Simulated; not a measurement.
**WS₂: single-point calculation**

WS₂ (slab, 6 atoms in the cell), computed with DFT, PBE, dispersion d3bj, plane waves, PAW, no spin polarisation.

The structure derives from an entry of the Crystallography Open Database.

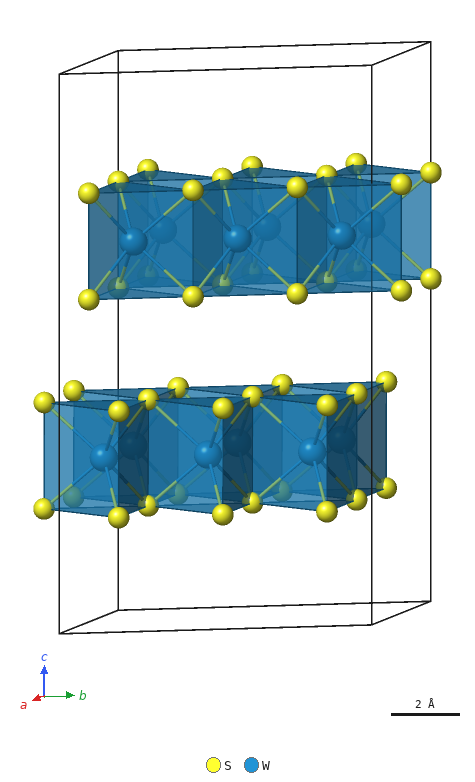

Figure 1. The input geometry (polyhedral view of the 2 × 3 repeat of the cell, with the vacuum cut short, seen slightly off an axis; polyhedra are completed across the faces of the cell).

**The input**
```yaml
crystal:
  lattice:
    - [3.1597400268, 0.0, 0.0]
    - [-1.5798700134, 2.7364151325, 0.0]
    - [0.0, 0.0, 45.207291872]
  atoms:
    - { symbol: S, position: [0.3333333334, 0.6666666667, 0.3940387829] }
    - { symbol: W, position: [0.6676953524, 0.3353907049, 0.4288982248] }
    - { symbol: S, position: [0.3351672739, 0.6703345478, 0.4637009672] }
    - { symbol: S, position: [0.1666666666, 0.3333333333, 0.5362992617] }
    - { symbol: W, position: [0.8331025269, 0.6662050538, 0.571101833] }
    - { symbol: S, position: [0.1664194438, 0.3328388875, 0.6059609304] }
  periodic: [true, true, false]
  symmetry: { detect: false }
basis:
  ecutwfc: 420
  ecutrho_ratio: 9
kpoints:
  mp_grid: { grid: [12, 12, 1] }
hamiltonian:
  xc: pbe
  dispersion: d3bj
scf:
  occupations: { method: gaussian, width: 0.02 }
output:
  forces: true
  eigenvalues: true
  stress: true
```

Hardware: 2 threads of Arm Neoverse V1, 24 GiB of memory available, shared host.

Launch command:
```bash
dft run input.yaml --threads 2 --pin off --max-ram 5120MiB --backend cpu --events-out ev --progress --plain --runs-dir out
```

**Log**
```
Engine: dft, aarch64-unknown-linux-gnu
Pseudopotentials: kind: paw
Pseudopotential: S, paw, valence charge 6, recommended cutoff 420 eV (normal), S.paw
Pseudopotential: W, paw, valence charge 14, recommended cutoff 420 eV (normal), W.paw
Functional definition: PBE
  parameter kappa = 0.804
  parameter beta = 0.06672455060314922
  exchange = pbe_x(kappa = kappa, mu = beta*pi^2/3)
  correlation = pbe_c(beta = beta)
Crystal: 6 atoms, lattice volume = 390.879 Å³
Basis set: ecut = 420 eV, 7531 PW (Γ), exchange–correlation on 64×64×960 points (8 copies of the dense FFT grid, shifted against one another)
Bands: 32, of which v1, the nominal top of the filled ones, is band 26 counted from 1 (25 counted from 0)
Symmetry: 1 space group operations
k-points: 74 of 144 (time reversal used)
Non-local potential: S, projectors of the file, l = 0: 2, l = 1: 2, l = 2: 2
Non-local potential: W, projectors of the file, l = 0: 3, l = 1: 2, l = 2: 2, l = 3: 1
PAW form: soft (Blöchl's): semilocal exchange-correlation on the pseudo side does not see the compensation charge
PAW one-centre angular grid: S, 110 points (default); XC on 64 Gauss nodes
PAW one-centre angular grid: W, 590 points (default); XC on 64 Gauss nodes
Initial density: superposition of atomic densities (neutral atoms: chi_scale 0, normalization atom), corrected by the library's trained network
Initial wavefunctions: pseudopotential atomic-orbital guess
Functional: x = pbe(κ = 0.804, μ = 0.2195149727645171), c = pbe(β = 0.06672455060314922)
SCF iter   1: F=—  HF=-24384.933037 eV  |F-HF|=—  |Δ(HF+E_count)|=         —  Δρ=3.04e-3  dr2=5.35e-2  ethr=1.77e-3  ⟨swp⟩=15.0  Hψ=18507  notcnv=0
preconditioner: auto → Resta (q_TF=auto, 1.949 Å⁻¹)  ε∞=2.8  [insulator: Δε(μ)=1.541 eV  Ē_g=8.373 eV  σ=0.020 eV  W_gap=1.00  n_scr=28 (ndim 8)  ℏωp=11.3 eV  f_vac=0.706  D(μ)=0.00/eV (n_scr^D=0)  ε∞_Penn≈2.8  vacuum switching on, ρ_ref=5.1e-3 e/Å³]
SCF iter   2: F=—  HF=-24384.941148 eV  |F-HF|=—  |Δ(HF+E_count)|=   8.11e-3  Δρ=1.95e-3  dr2=3.44e-2  ethr=1.03e-4  ⟨swp⟩=4.7  Hψ=6852  notcnv=0  defer=116
SCF iter   3: F=—  HF=-24384.938742 eV  |F-HF|=—  |Δ(HF+E_count)|=   2.41e-3  Δρ=1.17e-3  dr2=2.57e-3  ethr=6.61e-5  ⟨swp⟩=3.7  Hψ=4437  notcnv=0  defer=116
SCF iter   4: F=—  HF=-24384.941733 eV  |F-HF|=—  |Δ(HF+E_count)|=   2.99e-3  Δρ=5.21e-4  dr2=3.07e-3  ethr=4.94e-6  ⟨swp⟩=3.7  Hψ=6121  notcnv=0  defer=116
SCF iter   5: F=—  HF=-24384.941707 eV  |F-HF|=—  |Δ(HF+E_count)|=   2.50e-5  Δρ=1.10e-4  dr2=5.56e-5  ethr=4.94e-6  ⟨swp⟩=2.3  Hψ=3235  notcnv=0  defer=116
SCF iter   6: F=—  HF=-24384.941642 eV  |F-HF|=—  |Δ(HF+E_count)|=   6.57e-5  Δρ=3.35e-5  dr2=6.54e-6  ethr=1.07e-7  ⟨swp⟩=3.3  Hψ=5699  notcnv=0  defer=116
SCF iter   7: F=—  HF=-24384.941642 eV  |F-HF|=—  |Δ(HF+E_count)|=   2.21e-7  Δρ=1.02e-5  dr2=9.68e-7  ethr=1.26e-8  ⟨swp⟩=3.6  Hψ=5371  notcnv=0  defer=116
SCF iter   8: F=—  HF=-24384.941642 eV  |F-HF|=—  |Δ(HF+E_count)|=   3.00e-8  Δρ=5.27e-6  dr2=2.55e-7  ethr=1.86e-9  ⟨swp⟩=3.3  Hψ=4649  notcnv=0  defer=116
SCF iter   9: F=—  HF=-24384.941642 eV  |F-HF|=—  |Δ(HF+E_count)|=   1.48e-8  Δρ=4.09e-6  dr2=5.85e-7  ethr=1.92e-10  ⟨swp⟩=17.8  Hψ=16196  notcnv=0  recentre
SCF iter  10: F=-24384.941642 eV  HF=-24384.941642 eV  |F-HF|=5.17e-9  |Δ(HF+E_count)|=   5.76e-8  Δρ=1.07e-6  dr2=8.59e-9  ethr=1.92e-10  ⟨swp⟩=5.5  Hψ=12096  notcnv=0
SCF 1 converged in 10 iterations: F = -24384.941642 eV  dr2 = 8.59e-9
  greatest PAW one-centre occupation: 1.000 electrons in one spin orbital (limit 2), on the W atom at site 4 (counted from 0), in its partial waves of l = 0
```

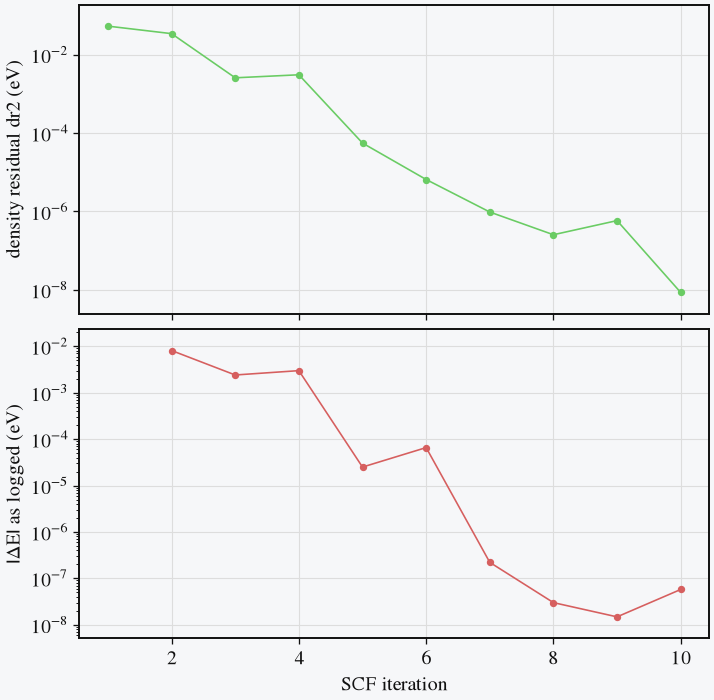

Figure 2. Convergence of the self-consistent field: density residual dr2 and size of the energy change against the SCF iteration. The residual comes down, with one marked jump up, by a factor of about 2.5, at step 9.

```
SCF converged after 10 iterations
Free energy (F): -24384.941642 eV
Harris-Foulkes:  -24384.941642 eV  (|F-HF|=5.17e-9)
Internal energy: -24384.941642 eV  (E = F + TS)
E sigma→0 (E₀):  -24384.941642 eV
Fermi energy:    -4.632202 eV
--- Per-component energies (eV) ---
  E_band       = -1244.754725
  E_kinetic    = 1333.191629
  E_local      = -211646.986885  (includes V_loc(G=0)·N_el)
  E_nonlocal   = 114.688279
  E_hartree    = 105027.434235
  E_xc         = -924.528694
  E_vxc        = -830.321476  (∫ρ·V_xc dr)
  E_paw        = -19526.279544  (= ΣΔE_a)
  E_vpaw       = -270.205227  (= ΣTr[D̂ρ^β])
  E_aug_tail   = -0.000004  (compensation charges beyond the density's cutoff)
  E_ewald      = 101239.679519
  E_disp       = -2.140177  (pairwise vdW)
  E_smearing   = -0.000000  (= −TS)
  E_closure    = 0.000000  (closes the sum)
  Σ components = -24384.941642   (vs F -24384.941642, Δ=0.00e0)
--- Forces (eV/Å), atoms counted from 1 ---
  atom   1  S      0.00000005     0.05651595     0.00084798
  atom   2  W     -0.00000005     0.00025733    -0.00002998
  atom   3  S     -0.00000002    -0.00020215    -0.00047929
  atom   4  S     -0.00000001    -0.05651985     0.00050493
  atom   5  W      0.00000003    -0.00017385     0.00004436
  atom   6  S     -0.00000002     0.00012235    -0.00088625
  max |Σ_I F_I| component: 1.74e-6 eV/Å
--- 2D stress c σ (N/m, compression-positive) ---
       -0.344883      -0.000000       0.000000
       -0.000000      -0.155849      -0.000000
        0.000000       0.000000       0.000000
  P = ½ c Tr σ = -0.2504 N/m
--- Band table (eV; the first three rows and the last of 74) ---
  k-point 0: bands = ["-79.6186", "-79.6183", "-43.9156", "-43.9153", "-43.7364", "-43.7361", "-43.7360", "-43.7357", "-20.5708", "-20.4978", "-18.9660", "-18.8283", "-12.3324", "-11.9459", "-8.5190", "-8.5168", "-8.5158", "-8.5130", "-8.3331", "-7.4503", "-7.2781", "-7.2679", "-7.2641", "-7.2618", "-6.0152", "-5.4095", "-2.7630", "-2.7604", "-2.7591", "-2.7530", "-2.6467", "-2.6311"]
  k-point 1: bands = ["-79.6173", "-79.6171", "-43.9111", "-43.9108", "-43.7607", "-43.7604", "-43.7421", "-43.7418", "-20.4535", "-20.3803", "-18.9200", "-18.7863", "-12.1929", "-11.8057", "-8.8265", "-8.8164", "-8.5797", "-8.4025", "-8.3969", "-7.9995", "-7.4634", "-7.4479", "-7.2089", "-6.9483", "-6.0373", "-5.5303", "-2.9358", "-2.8858", "-2.8577", "-2.7997", "-2.7609", "-2.6991"]
  k-point 2: bands = ["-79.6139", "-79.6137", "-43.8989", "-43.8987", "-43.8275", "-43.8272", "-43.7577", "-43.7574", "-20.1192", "-20.0459", "-18.7890", "-18.6670", "-11.8148", "-11.4322", "-9.5395", "-9.5110", "-9.1036", "-8.7252", "-8.0891", "-8.0773", "-7.8931", "-7.8758", "-7.2758", "-6.9442", "-6.2065", "-5.9550", "-3.4443", "-3.1649", "-2.9868", "-2.9173", "-2.8606", "-2.7208"]
  k-point 73: bands = ["-79.6000", "-79.5997", "-44.0942", "-44.0940", "-43.8487", "-43.8484", "-43.8207", "-43.8204", "-18.3799", "-18.3157", "-18.1439", "-18.0792", "-12.2511", "-12.2505", "-10.9759", "-10.8560", "-10.2477", "-10.0977", "-9.1003", "-9.0994", "-8.1792", "-7.6321", "-6.9173", "-6.9169", "-6.7356", "-6.4897", "-2.7437", "-2.7433", "-2.4258", "-2.2926", "-1.7917", "-1.5401"]
```

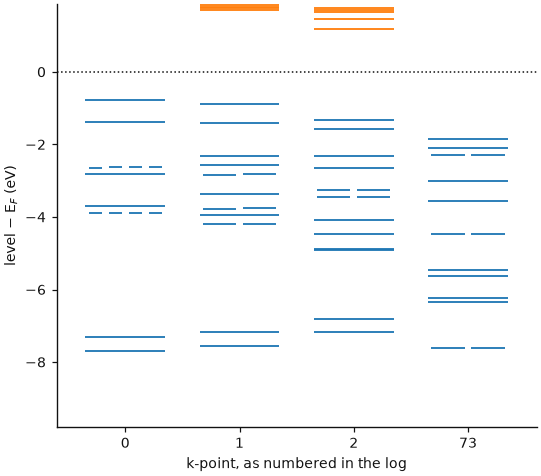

Figure 3. Kohn–Sham levels near the Fermi level (dotted) at the few k-points that the log prints; levels within 0.02 eV of each other stand side by side. Among these points the highest filled and lowest empty levels are 1.97 eV apart; the gap on the full mesh, 1.56 eV, has an edge at a point that isn't printed.

**Key numbers**

- outcome: converged
- electrons treated: 52
- free energy: −24384.9416 eV
- Fermi energy: −4.632 eV
- gap on the k-point mesh: 1.56 eV
- largest force (length of the vector): 0.057 eV/Å
- wall time: 59 s (CPU time 1.9 min)
- peak memory: 1.2 GiB

**Remarks**

Settings chosen away from the usual ones: crystal.symmetry set to {"detect": false}; basis.ecutrho_ratio set to 9. Spin–orbit coupling is left out, which matters for W.
